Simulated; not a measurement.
Si2Ni

Input file:

```
crystal:
  lattice:
    - [0.0, 2.703, 2.703]
    - [2.703, 0.0, 2.703]
    - [2.703, 2.703, 0.0]
  atoms:
    - { symbol: Si, position: [0.25, 0.25, 0.25] }
    - { symbol: Si, position: [0.75, 0.75, 0.75] }
    - { symbol: Ni, position: [0.0, 0.0, 0.0] }
scf:
  occupations: { method: gaussian, width: 0.05 }
output:
  forces: true
  stress: true
  eigenvalues: true
  write_density: true
  write_potential: true
  elf: true
  volumetric_format: npy
kpoints:
  mp_grid: { grid: [12, 12, 12] }
hamiltonian:
  xc: pbesol
relax:
  f_tol: 0.01
  adjacent_minimum: "off"
  cell: { stress_tol: 0.05 }
```

Command:

```sh
dft run input.yaml --threads 4 --pin off --max-ram 12288MiB --backend cpu --events-out ev --progress --plain --runs-dir out
```

Below, planes, directions and counts refer to the conventional cell (a = 5.39 Å, b = 5.39 Å, c = 5.39 Å, α = 90.00°, β = 90.00°, γ = 90.00°).

The fields are those of the relaxed geometry.

Space group Fm-3m; computed without spin polarisation.

The calculation used DFT PBEsol, scalar-relativistic, plane waves, PAW.

In a PAW calculation such maps are meaningful between the atoms, not at the nuclei.

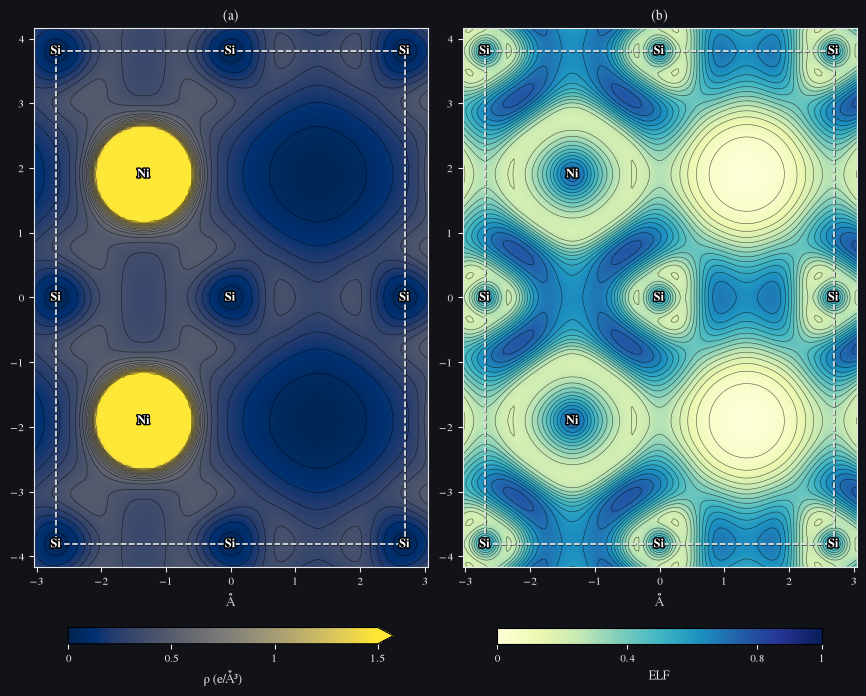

Figure 1. (a) valence electron density; (b) electron localisation function on the (101) plane of the conventional cell.

**Read the bonding off the picture.**

Atoms in the plane: Si and Ni.
Si–Ni (2.33 Å): the density is about 0.48 e/Å³ at the midpoint; the ELF peaks at about 0.75 in the valence shell of Si, 0.9 Å from its nucleus, and is about 0.50 at the midpoint.
Between the atoms the lowest density in this plane is 0.03 e/Å³.
The features right at Ni lie inside the PAW spheres, where the map follows smoothed inner orbitals and isn't to be read closely.

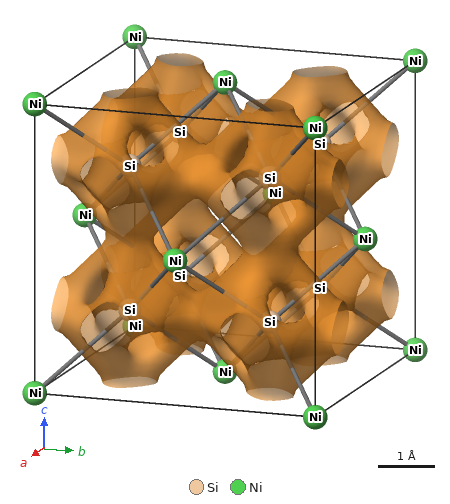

Figure 2. Isosurface of the ELF at 0.55 (orange), seen slightly off an axis. Only the valence region is drawn (cores and ρ < 0.01 e/Å³ removed). Sticks mark near contacts.

**Where are the electrons localised?**

The ELF exceeds this value in one network that runs through the whole crystal, counted in one cell of 12 atoms. Regions shared between cells count once.

**Does the calculation give a band gap?**

It is metallic or semimetallic at this level of theory: no gap opens.

Timing: the PBEsol cell relaxation behind this (3 atoms in its input) took 5.8 s (wall time) on 4 threads of Intel Xeon Platinum 8259CL (Skylake/Cascade Lake), with a peak memory of 0.44 GiB. The host was shared, so the time is rough. The program was a development build.
